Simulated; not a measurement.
# ZrO+ (doublet): from Hartree-Fock to the top rungs, def2-TZVPP, part 2 of 2

Gaussian basis; def2-TZVPP, core rule «outside noble gas», up to 5 orbitals frozen. The steps go on from the part before.

## Step 6: CCSDT(Q) on UHF

File in.yaml:

```yaml
crystal:
  periodic: [false, false, false]
  atoms:
    - {symbol: Zr, position_ang: [0.000000, 0.000000, 0.000000]}
    - {symbol: O, position_ang: [0.000000, 0.000000, 1.723000]}
basis:
  gaussian: {orbitals: def2-TZVPP}
total_charge: 1
magnetization: {spin_polarized: true, initial_magnetization: 1}
correlation: {method: ccsdt_q, electrons: outside_noble_gas}
```

Run with:

```console
$ dft run in.yaml --threads 2 --pin off --events-out ev --progress --plain --max-ram 24576MiB --backend cuda --devices 0, --max-vram 18GiB
```

Log:

```text
Functional definition: HF
  name "HF"
  cite "Fock, Z. Phys. 61, 126 (1930) doi:10.1007/BF01340294"
  parent pbe
  exchange = exact_x
  correlation = 0
1067 factors; integrals over basis functions are off by at most 1.9e-7 eV
mean field evaluation 1: about -3274.0305 eV, gradient 7.5e1 eV
mean field evaluation 2: about -3274.0372 eV, gradient 7.5e1 eV
mean field evaluation 4: about -3295.9257 eV, gradient 1.3e1 eV
mean field evaluation 8: about -3296.8831 eV, gradient 2.4e-1 eV
mean field evaluation 16: about -3296.8914 eV, gradient 2.4e-2 eV
mean field evaluation 32: about -3297.5742 eV, gradient 1.7e-2 eV
mean field evaluation 64: about -3296.8909 eV, gradient 6.8e-2 eV
mean field evaluation 96: about -3291.5765 eV, gradient 2.6e1 eV
mean field evaluation 128: about -3295.4164 eV, gradient 9.9e-1 eV
mean field evaluation 160: about -3295.3061 eV, gradient 4.6e0 eV
mean field evaluation 192: about -3296.8856 eV, gradient 7.5e0 eV
mean field evaluation 224: about -3295.3421 eV, gradient 2.6e-1 eV
mean field evaluation 256: about -3294.7661 eV, gradient 1.9e-1 eV
mean field evaluation 288: about -3294.7306 eV, gradient 3.2e-2 eV
mean field evaluation 320: about -3294.7420 eV, gradient 1.0e-3 eV
mean field evaluation 352: about -3295.3526 eV, gradient 6.1e-2 eV
mean field evaluation 384: about -3294.7005 eV, gradient 7.6e-1 eV
mean field evaluation 416: about -3294.7420 eV, gradient 3.5e-4 eV
mean field evaluation 448: about -3294.7355 eV, gradient 1.7e-1 eV
mean field evaluation 480: about -3294.6958 eV, gradient 1.5e-1 eV
mean field evaluation 512: about -3294.0544 eV, gradient 1.1e-2 eV
mean field evaluation 544: about -3296.8915 eV, gradient 2.4e-3 eV
mean field evaluation 576: about -3293.9459 eV, gradient 2.6e-1 eV
mean field evaluation 608: about -3295.6434 eV, gradient 6.5e-3 eV
mean field evaluation 640: about -3294.8566 eV, gradient 1.9e-1 eV
mean field evaluation 672: about -3294.7391 eV, gradient 1.6e0 eV
mean field evaluation 704: about -3294.6681 eV, gradient 1.2e-1 eV
mean field evaluation 736: about -3294.7370 eV, gradient 1.5e-1 eV
mean field evaluation 768: about -3294.7608 eV, gradient 4.4e-1 eV
mean field evaluation 800: about -3294.6871 eV, gradient 1.7e-1 eV
mean field evaluation 832: about -3294.7420 eV, gradient 1.0e-3 eV
mean field evaluation 864: about -3295.3538 eV, gradient 1.8e-3 eV
mean field evaluation 896: about -3295.3538 eV, gradient 4.4e-3 eV
mean field evaluation 928: about -3294.8386 eV, gradient 3.4e-4 eV
mean field -3297.57420633 eV, -121.1836169065 hartree, gradient 3.5e-6 eV, S^2 0.779213; 23 other end points of the search recorded, 0 dependent functions left out
determinant -3297.57420633 eV, -121.1836169065 hartree, with singles and doubles -3306.04750355 eV, -121.4950048359 hartree
determinant -3296.89145390 eV, -121.1585262177 hartree, with singles and doubles -3305.54528067 eV, -121.4765484856 hartree
determinant -3295.64344718 eV, -121.1126628165 hartree, with singles and doubles -3304.07928869 eV, -121.4226742741 hartree
determinant -3295.35382198 eV, -121.1020192867 hartree, with singles and doubles -3301.84432281 eV, -121.3405407926 hartree
determinant -3295.34696362 eV, -121.1017672465 hartree, with singles and doubles -3301.83469793 eV, -121.3401870850 hartree
determinant -3294.89510299 eV, -121.0851616749 hartree, with singles and doubles -3301.55507236 eV, -121.3299110347 hartree
determinant -3294.83857788 eV, -121.0830844153 hartree, with singles and doubles -3301.43807128 eV, -121.3256113245 hartree
determinant -3294.76645768 eV, -121.0804340466 hartree, with singles and doubles -3301.55707729 eV, -121.3299847148 hartree
determinant -3294.74197179 eV, -121.0795342068 hartree, with singles and doubles -3301.54107955 eV, -121.3293968086 hartree
determinant -3294.73435705 eV, -121.0792543705 hartree, with singles and doubles -3301.41800352 eV, -121.3248738479 hartree
determinant -3294.73054413 eV, -121.0791142482 hartree, with singles and doubles -3301.53558815 eV, -121.3291950032 hartree
determinant -3294.72348024 eV, -121.0788546549 hartree, with singles and doubles -3301.61239207 eV, -121.3320174952 hartree
determinant -3294.68114681 eV, -121.0772989301 hartree, with singles and doubles -3301.49135428 eV, -121.3275694386 hartree
determinant -3294.15688378 eV, -121.0580326191 hartree, with singles and doubles -3300.68949588 eV, -121.2981016861 hartree
determinant -3297.57420633 eV, -121.1836169065 hartree, with singles and doubles -3306.02893924 eV, -121.4943226103 hartree
determinant -3296.89145390 eV, -121.1585262177 hartree, with singles and doubles -3305.52045005 eV, -121.4756359770 hartree
5 core orbitals not correlated: weight in the atoms' cores, before any rotation towards them, 0.908 or more for the frozen orbitals, at most 0.083 for the correlated occupied ones
reference -3297.57420633 eV, -121.1836169065 hartree; 5, 4 occupied and 77, 78 virtual orbitals, 1067 factors
second order -9.10768740 eV of doubles, -0.00000000 eV of singles
cycle   1  -7.73455950 eV  change     1.4e0 eV  update   2.1e-1
cycle   2  -8.60998508 eV  change   -8.8e-1 eV  update   2.3e-1
cycle   3  -8.90856752 eV  change   -3.0e-1 eV  update   3.7e-2
cycle   4  -9.06168548 eV  change   -1.5e-1 eV  update   2.1e-2
cycle   5  -9.03656400 eV  change    2.5e-2 eV  update   1.3e-2
cycle   6  -9.00409687 eV  change    3.2e-2 eV  update   6.4e-3
cycle   7  -9.00800857 eV  change   -3.9e-3 eV  update   3.8e-3
cycle   8  -9.02215056 eV  change   -1.4e-2 eV  update   2.2e-3
cycle   9  -9.02277026 eV  change   -6.2e-4 eV  update   1.2e-3
cycle  10  -9.02143314 eV  change    1.3e-3 eV  update   6.3e-4
cycle  11  -9.02012321 eV  change    1.3e-3 eV  update   4.1e-4
cycle  12  -9.02053775 eV  change   -4.1e-4 eV  update   2.9e-4
cycle  13  -9.02039706 eV  change    1.4e-4 eV  update   1.4e-4
cycle  14  -9.02027904 eV  change    1.2e-4 eV  update   8.0e-5
cycle  15  -9.02036641 eV  change   -8.7e-5 eV  update   4.8e-5
cycle  16  -9.02040524 eV  change   -3.9e-5 eV  update   2.7e-5
cycle  17  -9.02039862 eV  change    6.6e-6 eV  update   1.8e-5
cycle  18  -9.02038120 eV  change    1.7e-5 eV  update   9.5e-6
cycle  19  -9.02038131 eV  change   -1.1e-7 eV  update   6.5e-6
cycle  20  -9.02037617 eV  change    5.1e-6 eV  update   4.4e-6
cycle  21  -9.02037167 eV  change    4.5e-6 eV  update   2.4e-6
cycle  22  -9.02037300 eV  change   -1.3e-6 eV  update   1.3e-6
cycle  23  -9.02037350 eV  change   -5.0e-7 eV  update   9.2e-7
perturbative correction -0.04469674 eV, -0.0016425748 hartree
Total energy: -3306.63927656 eV, -121.5167520930 hartree
```

Wall time 22 s (1 × H100 (card shared with other runs) with 2 threads of AMD EPYC 7R13, shared host); peak host memory 0.85 GiB.

From the report: ⟨S²⟩ of the determinant 0.779 (pure doublet: 0.75); correlation -9.0651 eV; T1 0.036; largest double amplitude 0.05.

## Step 7: The ladder

No level here is safe as a reference; RCCSDT(Q) serves as a yardstick only. Rows without a time come out of other runs: HF, MP2 and CCSD of CCSD(T), CCSDT of CCSDT(Q). The times of RCCSD(T), UCCSD(T) include forces.

Differences are taken before rounding.

```tsv
method	energy from the lowest RHF (meV)	from RCCSDT(Q) (meV)	time
RHF	0.0	+9056.4	
UHF	-95.1	+8961.4	
RMP2	-9173.0	-116.6	
UMP2	-9202.7	-146.3	
RCCSD	-8490.0	+566.5	
UCCSD	-8549.8	+506.6	
RCCSD(T)	-9077.8	-21.4	41 s
UCCSD(T)	-9131.2	-74.7	57 s
RCCSDT	-9057.6	-1.2	
UCCSDT	-9115.5	-59.0	
RCCSDT(Q)	-9056.4	0	21 s (GPU)
UCCSDT(Q)	-9160.1	-103.7	22 s (GPU)
```

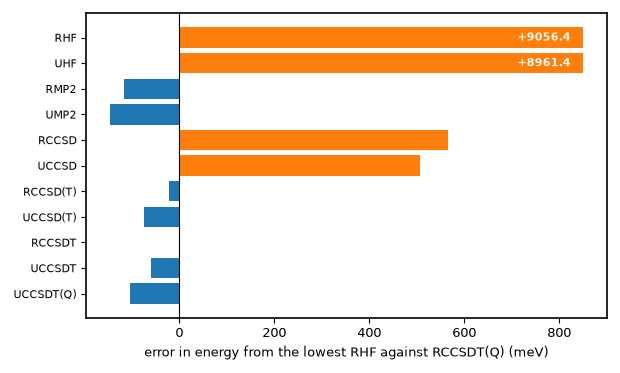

Error of each method against RCCSDT(Q). Bars with a number in them are cut short.

Some runs used a GPU and others CPU threads alone; cost is compared among the CPU runs only.

## Step 8: Summary of results

This closing draws on all 2 parts.

| quantity | value |
| --- | --- |
| RCCSDT(Q) below the RHF energy | -9.0564 eV |
| RMP2 from RCCSDT(Q) | -116.6 meV |
| UMP2 from RCCSDT(Q) | -146.3 meV |
| RCCSD from RCCSDT(Q) | +566.5 meV |
| RCCSD(T) from RCCSDT(Q) | -21.4 meV |
| UCCSD(T) from RCCSDT(Q) | -74.7 meV |
| UCCSDT(Q) from RCCSDT(Q) | -103.7 meV |
| T1 diagnostic | 0.035 |

RCCSD(T) lands -21.4 meV from the yardstick (0.2 % of the correlation energy). CCSD(T) misses by -21.4 meV on the restricted determinant and by -74.7 meV on the unrestricted one; the two need not hold the same state or core.
